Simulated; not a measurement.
# Relaxation around an F vacancy in KZnF₃

An F vacancy in KZnF₃, a crystal with space group Pm3̄m: neutral, in a supercell of 39 atoms whose total spin moment was set to 1 μB. The atoms were relaxed with r²SCAN.

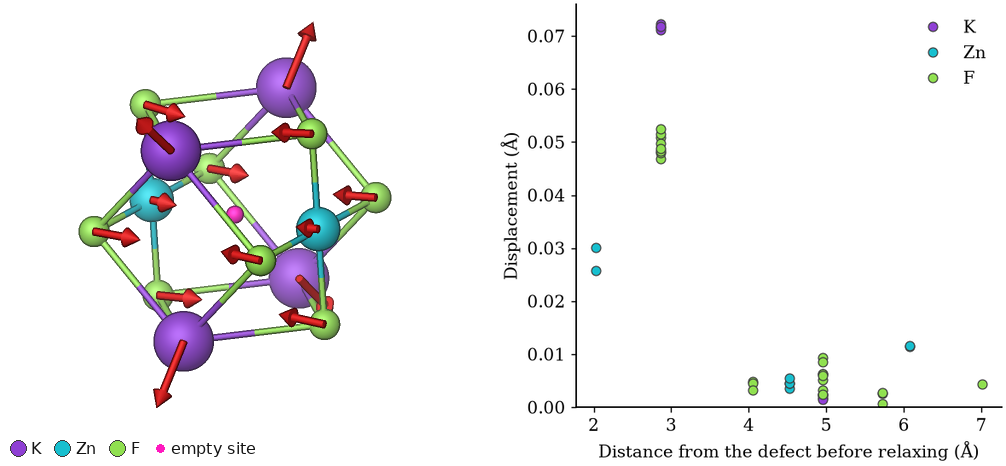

Left: the surroundings of the defect before relaxing, with arrows 21 times as long as the displacements. Right: how far each atom moves.

The nearest neighbours of the empty site are two Zn. Their distance from it shrinks from 2.02 to 2.00 Å on average. The largest displacement is 0.07 Å; beyond 4.0 Å, half the shortest distance between a defect and its periodic image, no atom moves by more than 0.02 Å.

Run time: 58 s on 4 threads of Arm Neoverse V2, shared host (relaxation of atoms, r2SCAN, spin-polarised, K8Zn8F23, 39 atoms, k-mesh 1×1×1, cutoff 500 eV).
